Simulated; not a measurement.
# Density of states of CuAu

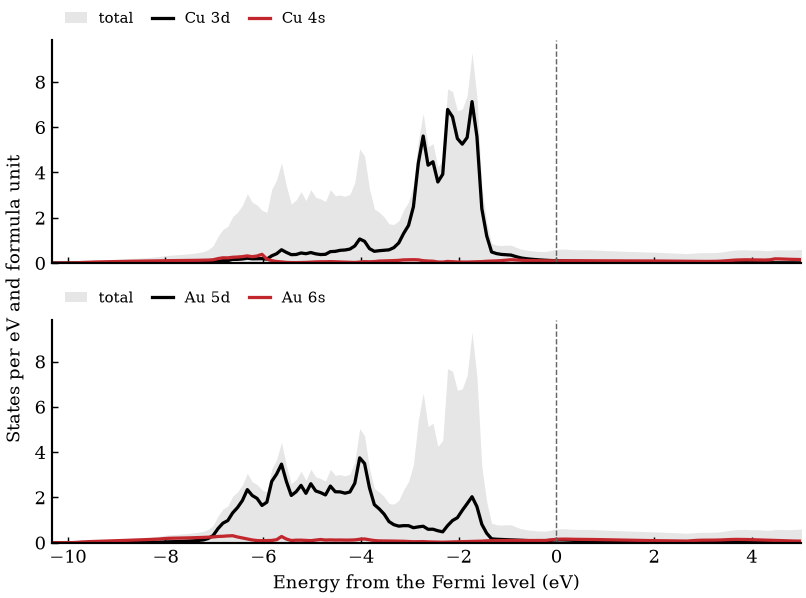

CuAu in the tetragonal space group P4/mmm; a = 2.811 Å and c = 3.685 Å. Computed with PBEsol (a plane-wave cutoff of 420 eV and 14 × 14 × 10 k-points); the density of states was taken on 24 × 24 × 18 k-points. Zero is the Fermi level. Much of the empty weight without a curve is what the projection leaves unassigned; the run counts them as Au 6p and Cu 4p, though other empty shells have a part in them.

At the Fermi level the density of states is 0.60 states per eV and formula unit, a mix of Au 6s (23 %), Au 5d (19 %) and Cu 3d (18 %). The tallest filled peak in the plot stands near −1.7 eV and is mainly Cu 3d (76 %) with Au 5d (21 %).

PBEsol puts filled localised shells such as Au 5d too close to the Fermi level. Spin–orbit coupling is left out; it splits the Au 5d level in two, over 1 eV apart.

Cost of the run (SCF, bands and DOS, PBEsol, CuAu, 2 atoms, k-mesh 14×14×10, cutoff 420 eV, dense mesh 24×24×18): 14 s of wall time on 2 threads of Arm Neoverse V2, shared host.
